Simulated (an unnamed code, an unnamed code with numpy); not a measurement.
# KI: doping and the phonons, part 2 of 2

Does heavy doping soften KI? The cell was relaxed beforehand at this level; its volume lies 11.4 % under that of the starting entry.

unnamed code; DFT LDA, scalar-relativistic, plane waves, PAW.

So far, highest frequency (cm⁻¹): step 4 (phonons, charge -0.3 e/cell) 132. The relaxed cell has a = 4.121 Å (conventional setting).

## (7) Self-consistent run, charge -0.04 e/cell

File input.yaml:

```yaml
crystal:
  lattice:
    - [4.1212127745, 0.0, 0.0]
    - [0.0, 4.1212127745, 0.0]
    - [0.0, 0.0, 4.1212127745]
  atoms:
    - { symbol: K, position: [0.0, 0.0, 0.0] }
    - { symbol: I, position: [0.5, 0.5, 0.5] }
total_charge: -0.04
kpoints:
  mp_grid: { grid: [8, 8, 8] }
hamiltonian:
  xc: lda
scf:
  occupations: { method: fermi_dirac, width: 0.05 }
  n_extra_bands: 8
output:
  forces: true
  stress: true
  eigenvalues: true
  populations: true
```

Command:

```sh
dft run input.yaml --threads 4 --pin off --max-ram 8192MiB --backend cpu --events-out ev --progress --plain --runs-dir out
```

Numbers of over 12 decimals in the logs are rounded to 6 here.

Log:

```text
[...]
Crystal: 2 atoms, lattice volume = 69.996 Å³
Basis set: ecut = 420 eV, 1357 PW (Γ)
Bands: 22, of which v1, the nominal top of the filled ones, is band 13 counted from 1 (12 counted from 0)
Symmetry: 48 space group operations
[...]
k-points: 35 of 512
[...]
k-point 1: bands = [... 9 lower, -6.7026, 3.8697, 4.3959, 4.3959, 8.5423, 9.2278, 9.6093, 13.1361, ... 5 higher]
  k-point 2: bands = [... 9 lower, -6.5089, 2.9556, 4.4145, 4.4145, 9.2178, 9.5853, 10.8525, 13.0693, ... 5 higher]
  k-point 34: bands = [... 9 lower, -6.0726, 2.7368, 2.7368, 2.7368, 10.3149, 10.3149, 10.3149, 13.9214, ... 5 higher]
--- Löwdin populations: 2 sites ---
  site symbol       q [e]
     0      K      8.3480
     1      I     17.6075
  spilling = 0.003244 (of n_electrons = 26.040000)
[key lines of the parts left out:]
SCF converged after 7 iterations
Free energy (F): -8854.695047 eV
Fermi energy:    8.545027 eV
P = ⅓ Tr σ = -0.0741 GPa (-0.741 kbar)
```

It took 1.3 s on 4 threads of Arm Neoverse V1, shared host; peak memory 0.36 GiB; 4.1 s of CPU time.

## (8) Phonons, charge -0.04 e/cell

input.yaml, the sections that differ from step 7:

```yaml
output:
  eigenvalues: true
phonons:
  method: dfpt
  qmesh: [2, 2, 2]
  temperatures: { t_max: 1000, t_step: 50 }
  qpath:
    path:
      - [[0.0, 0.0, 0.0], [0.0, 0.5, 0.0], [0.5, 0.5, 0.0], [0.0, 0.0, 0.0], [0.5, 0.5, 0.5], [0.0, 0.5, 0.0]]
      - [[0.5, 0.5, 0.5], [0.5, 0.5, 0.0]]
    npoints: 10
# crystal, total_charge, kpoints, hamiltonian, scf: as in step 7
```

Log:

```text
[...]
Crystal: 2 atoms, lattice volume = 69.996 Å³
Basis set: ecut = 420 eV, 1357 PW (Γ), exchange–correlation on 60×60×60 points (8 copies of the dense FFT grid, shifted against one another)
Bands: 22, of which v1, the nominal top of the filled ones, is band 13 counted from 1 (12 counted from 0)
Symmetry: 48 space group operations
k-points: 35 of 512
[...]
k-point 34: bands = [... 9 lower, -6.0727, 2.7367, 2.7367, 2.7367, 10.3149, 10.3149, 10.3149, 13.9215, ... 5 higher]
[...]
ASR residual: 1.313e-5 → 0.000e0 eV/Å²; symmetrization residual: 5.219e-7 eV/Å²
  ASR residual per site (eV/Å²): 8.05e-6 1.31e-5
  Γ frequencies (cm⁻¹): 0.00 0.00 0.00 88.39 88.39 88.39
--- Phonons (arbitrary-q DFPT): 4 irreducible q on the 2×2×2 mesh ---
[...]
interpolated dispersion: 62 rows × 6 modes
[...]
[key lines of the parts left out:]
SCF converged after 10 iterations
Free energy (F): -8854.695047 eV
Fermi energy:    8.545072 eV
```

Elapsed: 38 s, on 4 threads; peak memory 0.7 GiB; 2.4 min of CPU time.

## (9) Ground state, charge 0 e/cell

input.yaml, the sections that differ from step 8:

```yaml
output:
  forces: true
  stress: true
  eigenvalues: true
  populations: true
# crystal, kpoints, hamiltonian, scf: as in step 8
# total_charge: removed
# phonons: removed
```

Log:

```text
[...]
Crystal: 2 atoms, lattice volume = 69.996 Å³
Basis set: ecut = 420 eV, 1357 PW (Γ)
Bands: 21, of which v1, the nominal top of the filled ones, is band 13 counted from 1 (12 counted from 0)
Symmetry: 48 space group operations
[...]
k-points: 35 of 512
[...]
k-point 1: bands = [... 9 lower, -6.6859, 3.8891, 4.4146, 4.4146, 8.5668, 9.2504, 9.6316, 13.1447, ... 4 higher]
  k-point 2: bands = [... 9 lower, -6.4936, 2.9756, 4.4332, 4.4332, 9.2420, 9.6077, 10.8740, 13.0798, ... 4 higher]
  k-point 34: bands = [... 9 lower, -6.0553, 2.7561, 2.7561, 2.7561, 10.3392, 10.3392, 10.3392, 13.9299, ... 4 higher]
--- Löwdin populations: 2 sites ---
  site symbol       q [e]
     0      K      8.3182
     1      I     17.6040
  spilling = 0.002994 (of n_electrons = 26.000000)
[key lines of the parts left out:]
SCF converged after 6 iterations
Free energy (F): -8855.031895 eV
Fermi energy:    6.558944 eV
P = ⅓ Tr σ = -0.0121 GPa (-0.121 kbar)
```

Wall time 1 s (4 threads); peak memory 0.35 GiB; 3.5 s of CPU time.

At this level the gap is 3.32 eV on the k-mesh of the self-consistent run, which can miss the band edges.

## (10) Phonons, charge 0 e/cell

input.yaml, the sections that differ from step 9:

```yaml
output:
  eigenvalues: true
phonons:
  method: dfpt
  qmesh: [2, 2, 2]
  temperatures: { t_max: 1000, t_step: 50 }
  qpath:
    path:
      - [[0.0, 0.0, 0.0], [0.0, 0.5, 0.0], [0.5, 0.5, 0.0], [0.0, 0.0, 0.0], [0.5, 0.5, 0.5], [0.0, 0.5, 0.0]]
      - [[0.5, 0.5, 0.5], [0.5, 0.5, 0.0]]
    npoints: 10
# crystal, kpoints, hamiltonian, scf: as in step 9
```

Log:

```text
[...]
Crystal: 2 atoms, lattice volume = 69.996 Å³
Basis set: ecut = 420 eV, 1357 PW (Γ), exchange–correlation on 60×60×60 points (8 copies of the dense FFT grid, shifted against one another)
Bands: 21, of which v1, the nominal top of the filled ones, is band 13 counted from 1 (12 counted from 0)
Symmetry: 48 space group operations
k-points: 35 of 512
[...]
optical modes at Γ + LO–TO along q̂ = [0.0000, 1.0000, 0.0000]:
      ω (cm⁻¹)  modes    IR ((D/Å)²/amu)
         88.10      2             2.3190
        132.84      1             1.1595
  optical modes at Γ + LO–TO along q̂ = [0.0000, 0.0000, 1.0000]:
      ω (cm⁻¹)  modes    IR ((D/Å)²/amu)
         88.10      2             2.3190
        132.84      1             1.1595
--- Phonons (arbitrary-q DFPT): 4 irreducible q on the 2×2×2 mesh ---
[...]
interpolated dispersion: 63 rows × 6 modes
[...]
[key lines of the parts left out:]
SCF converged after 9 iterations
Free energy (F): -8855.031896 eV
Fermi energy:    6.558903 eV
```

Run time: 43 s. Hardware: 4 threads; peak memory 0.7 GiB; 2.8 min of CPU time.

LO-TO term included. The phonon branches at the labelled points (cm⁻¹):

| point | branch 1 | branch 2 | branch 3 | branch 4 | branch 5 | branch 6 |
| --- | --- | --- | --- | --- | --- | --- |
| Γ | 0 | 0 | 0 | 88 | 88 | 133 |
| X | 38 | 38 | 73 | 73 | 82 | 138 |
| M | 28 | 66 | 66 | 70 | 108 | 108 |
| Γ | 0 | 0 | 0 | 88 | 88 | 133 |
| R | 72 | 72 | 72 | 102 | 102 | 102 |
| X | 38 | 38 | 73 | 73 | 82 | 138 |
| jump to R | 72 | 72 | 72 | 102 | 102 | 102 |
| M | 28 | 66 | 66 | 70 | 108 | 108 |

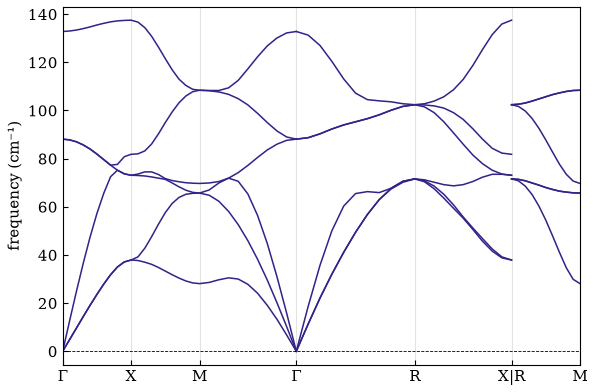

Phonon branches along the path.

On this path the spectrum ends at 138 cm⁻¹ (at X). No branch goes imaginary on this path.

## (11) Self-consistent run, charge 0.04 e/cell

input.yaml, the sections that differ from step 10:

```yaml
total_charge: 0.04
output:
  forces: true
  stress: true
  eigenvalues: true
  populations: true
# crystal, kpoints, hamiltonian, scf: as in step 10
# phonons: removed
```

Log:

```text
[...]
Crystal: 2 atoms, lattice volume = 69.996 Å³
Basis set: ecut = 420 eV, 1357 PW (Γ)
Bands: 21, of which v1, the nominal top of the filled ones, is band 13 counted from 1 (12 counted from 0)
Symmetry: 48 space group operations
[...]
k-points: 35 of 512
[...]
k-point 1: bands = [... 9 lower, -6.7204, 3.8676, 4.3880, 4.3880, 8.5804, 9.2703, 9.6487, 13.1703, ... 4 higher]
  k-point 2: bands = [... 9 lower, -6.5247, 2.9598, 4.4067, 4.4067, 9.2557, 9.6287, 10.8878, 13.1029, ... 4 higher]
  k-point 34: bands = [... 9 lower, -6.0980, 2.7379, 2.7379, 2.7379, 10.3566, 10.3566, 10.3566, 13.9501, ... 4 higher]
--- Löwdin populations: 2 sites ---
  site symbol       q [e]
     0      K      8.3148
     1      I     17.5701
  spilling = 0.002892 (of n_electrons = 25.960000)
[key lines of the parts left out:]
SCF converged after 7 iterations
Free energy (F): -8855.226082 eV
Fermi energy:    4.774920 eV
P = ⅓ Tr σ = 0.1191 GPa (1.191 kbar)
```

The job ended after 1.3 s (4 threads; peak memory 0.36 GiB).

## (12) Phonons, charge 0.04 e/cell

input.yaml, the sections that differ from step 11:

```yaml
output:
  eigenvalues: true
phonons:
  method: dfpt
  qmesh: [2, 2, 2]
  temperatures: { t_max: 1000, t_step: 50 }
  qpath:
    path:
      - [[0.0, 0.0, 0.0], [0.0, 0.5, 0.0], [0.5, 0.5, 0.0], [0.0, 0.0, 0.0], [0.5, 0.5, 0.5], [0.0, 0.5, 0.0]]
      - [[0.5, 0.5, 0.5], [0.5, 0.5, 0.0]]
    npoints: 10
# crystal, total_charge, kpoints, hamiltonian, scf: as in step 11
```

Log:

```text
[...]
Crystal: 2 atoms, lattice volume = 69.996 Å³
Basis set: ecut = 420 eV, 1357 PW (Γ), exchange–correlation on 60×60×60 points (8 copies of the dense FFT grid, shifted against one another)
Bands: 21, of which v1, the nominal top of the filled ones, is band 13 counted from 1 (12 counted from 0)
Symmetry: 48 space group operations
k-points: 35 of 512
[...]
k-point 34: bands = [... 9 lower, -6.0977, 2.7381, 2.7381, 2.7381, 10.3567, 10.3567, 10.3567, 13.9502, ... 4 higher]
[...]
ASR residual: 2.506e-5 → 0.000e0 eV/Å²; symmetrization residual: 1.653e-7 eV/Å²
  ASR residual per site (eV/Å²): 2.51e-5 8.62e-6
  Γ frequencies (cm⁻¹): 0.00 0.00 0.00 89.73 89.73 89.73
--- Phonons (arbitrary-q DFPT): 4 irreducible q on the 2×2×2 mesh ---
[...]
interpolated dispersion: 62 rows × 6 modes
[...]
[key lines of the parts left out:]
SCF converged after 10 iterations
Free energy (F): -8855.226082 eV
Fermi energy:    4.775165 eV
```

Elapsed: 37 s, on 4 threads; peak memory 0.69 GiB; 2.3 min of CPU time.

No LO-TO term. The phonon branches at the labelled points (cm⁻¹):

```csv
point,branch 1,branch 2,branch 3,branch 4,branch 5,branch 6
Γ,0,0,0,90,90,90
X,40,40,74,74,80,118
M,34,64,64,71,110,110
Γ,0,0,0,90,90,90
R,70,70,70,102,102,102
X,40,40,74,74,80,118
jump to R,70,70,70,102,102,102
M,34,64,64,71,110,110
```

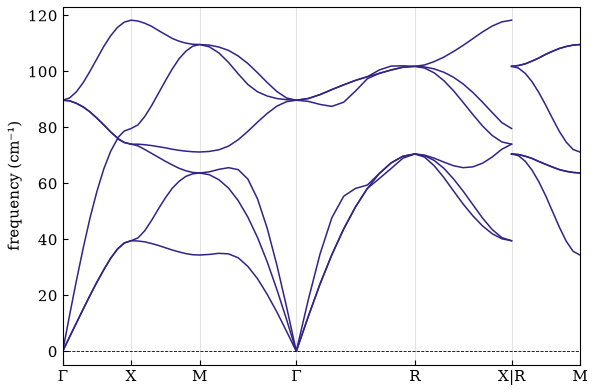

Phonon branches along the path.

Between step 4 and this run (charge 0.04 e/cell) the value for the highest frequency moves from 132 cm⁻¹ to 118 cm⁻¹ (-11 %).

## (13) Ground state, charge 0.12 e/cell

input.yaml, the sections that differ from step 12:

```yaml
total_charge: 0.12
output:
  forces: true
  stress: true
  eigenvalues: true
  populations: true
# crystal, kpoints, hamiltonian, scf: as in step 12
# phonons: removed
```

Log:

```text
[...]
Crystal: 2 atoms, lattice volume = 69.996 Å³
Basis set: ecut = 420 eV, 1357 PW (Γ)
Bands: 21, of which v1, the nominal top of the filled ones, is band 13 counted from 1 (12 counted from 0)
Symmetry: 48 space group operations
[...]
k-points: 35 of 512
[...]
k-point 1: bands = [... 9 lower, -6.7862, 3.8258, 4.3364, 4.3364, 8.6084, 9.3103, 9.6833, 13.2209, ... 4 higher]
  k-point 2: bands = [... 9 lower, -6.5831, 2.9289, 4.3550, 4.3550, 9.2836, 9.6705, 10.9160, 13.1486, ... 4 higher]
  k-point 34: bands = [... 9 lower, -6.1816, 2.7024, 2.7024, 2.7024, 10.3916, 10.3916, 10.3916, 13.9906, ... 4 higher]
--- Löwdin populations: 2 sites ---
  site symbol       q [e]
     0      K      8.3083
     1      I     17.5021
  spilling = 0.002691 (of n_electrons = 25.880000)
[key lines of the parts left out:]
SCF converged after 6 iterations
Free energy (F): -8855.600910 eV
Fermi energy:    4.607004 eV
P = ⅓ Tr σ = 0.3859 GPa (3.859 kbar)
```

Run time: 1.3 s. Hardware: 4 threads; peak memory 0.35 GiB.

## (14) Phonons, charge 0.12 e/cell

input.yaml, the sections that differ from step 13:

```yaml
output:
  eigenvalues: true
phonons:
  method: dfpt
  qmesh: [2, 2, 2]
  temperatures: { t_max: 1000, t_step: 50 }
  qpath:
    path:
      - [[0.0, 0.0, 0.0], [0.0, 0.5, 0.0], [0.5, 0.5, 0.0], [0.0, 0.0, 0.0], [0.5, 0.5, 0.5], [0.0, 0.5, 0.0]]
      - [[0.5, 0.5, 0.5], [0.5, 0.5, 0.0]]
    npoints: 10
# crystal, total_charge, kpoints, hamiltonian, scf: as in step 13
```

Log:

```text
[...]
Crystal: 2 atoms, lattice volume = 69.996 Å³
Basis set: ecut = 420 eV, 1357 PW (Γ), exchange–correlation on 60×60×60 points (8 copies of the dense FFT grid, shifted against one another)
Bands: 21, of which v1, the nominal top of the filled ones, is band 13 counted from 1 (12 counted from 0)
Symmetry: 48 space group operations
k-points: 35 of 512
[...]
k-point 34: bands = [... 9 lower, -6.1816, 2.7024, 2.7024, 2.7024, 10.3916, 10.3916, 10.3916, 13.9906, ... 4 higher]
[...]
ASR residual: 4.133e-5 → 0.000e0 eV/Å²; symmetrization residual: 1.734e-7 eV/Å²
  ASR residual per site (eV/Å²): 4.13e-5 8.83e-6
  Γ frequencies (cm⁻¹): 0.00 0.00 0.00 92.29 92.29 92.29
--- Phonons (arbitrary-q DFPT): 4 irreducible q on the 2×2×2 mesh ---
[...]
interpolated dispersion: 62 rows × 6 modes
[...]
[key lines of the parts left out:]
SCF converged after 8 iterations
Free energy (F): -8855.600910 eV
Fermi energy:    4.606986 eV
```

Wall time 37 s (4 threads); peak memory 0.69 GiB.

No LO-TO term. The phonon branches at the labelled points (cm⁻¹):

```csv
point,branch 1,branch 2,branch 3,branch 4,branch 5,branch 6
Γ,0,0,0,92,92,92
X,42,42,75,76,76,106
M,42,60,60,74,112,112
Γ,0,0,0,92,92,92
R,69,69,69,101,101,101
X,42,42,75,76,76,106
jump to R,69,69,69,101,101,101
M,42,60,60,74,112,112
```

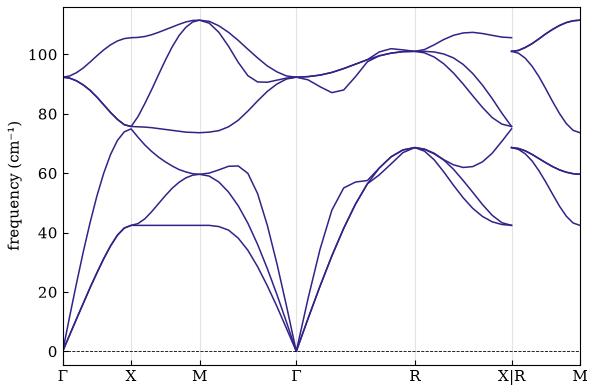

Phonon branches along the path.

The highest branch reaches 112 cm⁻¹ on this path, at M. No branch goes imaginary on this path.

## (15) Self-consistent run, charge 0.3 e/cell

input.yaml, the sections that differ from step 14:

```yaml
total_charge: 0.3
output:
  forces: true
  stress: true
  eigenvalues: true
  populations: true
# crystal, kpoints, hamiltonian, scf: as in step 14
# phonons: removed
```

Log:

```text
[...]
Crystal: 2 atoms, lattice volume = 69.996 Å³
Basis set: ecut = 420 eV, 1357 PW (Γ)
Bands: 21, of which v1, the nominal top of the filled ones, is band 13 counted from 1 (12 counted from 0)
Symmetry: 48 space group operations
[...]
k-points: 35 of 512
[...]
k-point 1: bands = [... 9 lower, -6.9214, 3.7309, 4.2204, 4.2204, 8.6722, 9.3988, 9.7605, 13.3333, ... 4 higher]
  k-point 2: bands = [... 9 lower, -6.6982, 2.8584, 4.2389, 4.2389, 9.3468, 9.7628, 10.9793, 13.2499, ... 4 higher]
  k-point 34: bands = [... 9 lower, -6.3686, 2.6222, 2.6222, 2.6222, 10.4703, 10.4703, 10.4703, 14.0813, ... 4 higher]
--- Löwdin populations: 2 sites ---
  site symbol       q [e]
     0      K      8.2940
     1      I     17.3478
  spilling = 0.002265 (of n_electrons = 25.700000)
[key lines of the parts left out:]
SCF converged after 7 iterations
Free energy (F): -8856.406337 eV
Fermi energy:    4.358775 eV
P = ⅓ Tr σ = 1.0688 GPa (10.688 kbar)
```

It took 1.3 s on 4 threads; peak memory 0.36 GiB.

## (16) Phonons, charge 0.3 e/cell

input.yaml, the sections that differ from step 15:

```yaml
output:
  eigenvalues: true
phonons:
  method: dfpt
  qmesh: [2, 2, 2]
  temperatures: { t_max: 1000, t_step: 50 }
  qpath:
    path:
      - [[0.0, 0.0, 0.0], [0.0, 0.5, 0.0], [0.5, 0.5, 0.0], [0.0, 0.0, 0.0], [0.5, 0.5, 0.5], [0.0, 0.5, 0.0]]
      - [[0.5, 0.5, 0.5], [0.5, 0.5, 0.0]]
    npoints: 10
# crystal, total_charge, kpoints, hamiltonian, scf: as in step 15
```

Log:

```text
[...]
Crystal: 2 atoms, lattice volume = 69.996 Å³
Basis set: ecut = 420 eV, 1357 PW (Γ), exchange–correlation on 60×60×60 points (8 copies of the dense FFT grid, shifted against one another)
Bands: 21, of which v1, the nominal top of the filled ones, is band 13 counted from 1 (12 counted from 0)
Symmetry: 48 space group operations
k-points: 35 of 512
[...]
k-point 34: bands = [... 9 lower, -6.3684, 2.6223, 2.6223, 2.6223, 10.4703, 10.4703, 10.4703, 14.0813, ... 4 higher]
[...]
ASR residual: 2.105e-5 → 0.000e0 eV/Å²; symmetrization residual: 2.140e-7 eV/Å²
  ASR residual per site (eV/Å²): 1.10e-5 2.10e-5
  Γ frequencies (cm⁻¹): 0.00 0.00 0.00 96.01 96.01 96.01
--- Phonons (arbitrary-q DFPT): 4 irreducible q on the 2×2×2 mesh ---
[...]
interpolated dispersion: 62 rows × 6 modes
[...]
[key lines of the parts left out:]
SCF converged after 9 iterations
Free energy (F): -8856.406337 eV
Fermi energy:    4.358855 eV
```

Run time: 37 s. Hardware: 4 threads; peak memory 0.69 GiB; 2.3 min of CPU time.

## (17) The series

This step: DFT LDA, scalar-relativistic, plane waves, PAW (unnamed code with numpy post-processing).

At the cell of the ground state; adiabatic phonons, no LO-TO term. Series, by row:

```
cell charge x on a uniform background (positive: holes) (e/cell)  carriers (cm^-3)  pressure change (GPa)  gap between the band sets (eV)  Fermi level - valence top (eV)  largest force component (eV/Å)  highest Γ mode (cm⁻¹)  lowest optical Γ mode (cm⁻¹)  lowest mode off Γ (cm⁻¹)
                                                            -0.3           4.29e21                 -0.789                           3.291                             4.2                               0                   88.3                          88.3                      45.6
                                                           -0.12           1.71e21                 -0.335                           3.308                           3.942                               0                   88.8                          88.8                        40
                                                           -0.04           5.71e20                  -0.07                           3.316                           3.717                               0                   88.4                          88.4                      32.7
                                                               0                 0                 -0.008                           3.322                               -                               0                   88.1                          88.1                      28.1
                                                            0.04           5.71e20                  0.124                           3.368                         -0.0413                               0                   89.7                          89.7                      34.4
                                                            0.12           1.71e21                  0.391                           3.459                         -0.1497                               0                   92.3                          92.3                      42.4
                                                             0.3           4.29e21                  1.073                           3.663                         -0.2647                               0                     96                            96                      47.6
```

Table of frequency by cell charge x on a uniform background (positive: holes):

```csv
cell charge x on a uniform background (positive: holes) (e/cell),highest Γ mode (cm⁻¹),lowest optical Γ mode (cm⁻¹),lowest mode off Γ (cm⁻¹)
-0.300,88.3,88.3,45.6
-0.120,88.8,88.8,40
-0.040,88.4,88.4,32.7
0.000,88.1,88.1,28.1
0.040,89.7,89.7,34.4
0.120,92.3,92.3,42.4
0.300,96,96,47.6
```

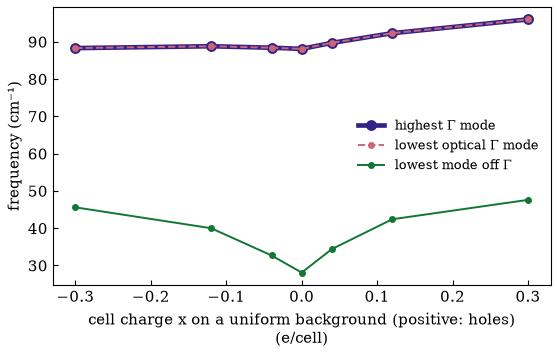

Frequency, plotted against cell charge x on a uniform background (positive: holes).

## (18) Summary of results

| Quantity | Value |
| --- | --- |
| cell charge x on a uniform background (positive: holes) (e/cell), first and last | -0.3 and 0.3 |
| pressure change (GPa), first and last | -0.789 and 1.073 |
| gap between the band sets (eV), first and last | 3.291 and 3.663 |
| Fermi level - valence top (eV), first and last | 4.2 and -0.2647 |
| highest Γ mode (cm⁻¹), first and last | 88.3 and 96 |
| lowest optical Γ mode (cm⁻¹), first and last | 88.3 and 96 |
| lowest mode off Γ (cm⁻¹), first and last | 45.6 and 47.6 |

**Reading.** With electrons at 4.3e21 cm⁻³ the highest zone-centre frequency rises by 0.2 %. With holes at 4.3e21 cm⁻³ the highest zone-centre frequency rises by 9.0 %. The highest zone-centre frequency goes from 88 to 96 cm⁻¹ at the last point. The lowest frequency off the zone centre on the q-mesh goes from 28 to 48 cm⁻¹ at the last point. Frequencies are ranked by size, not followed by pattern, so where modes cross a single mode can soften far more than these figures show. The ions stay at the places of the neutral crystal. The added charge is neutralised by a uniform background, so no dopant atoms are present, and the pressure of such a cell depends on that convention. Spin–orbit coupling is left out, which can shift and split bands of the heavier elements.

[Launcher and loader lines and one remark on files are left out of these logs.]

[Logs are printed without paths, hosts, clocks, repeated set-up lines and the standing remarks that a program may print on its own settings, such as how far it seeks lower states.]

[Hosts, paths, dates, database ids (printed as entryN), source tags and the programs' standing remarks are cut or masked in the printed files.]
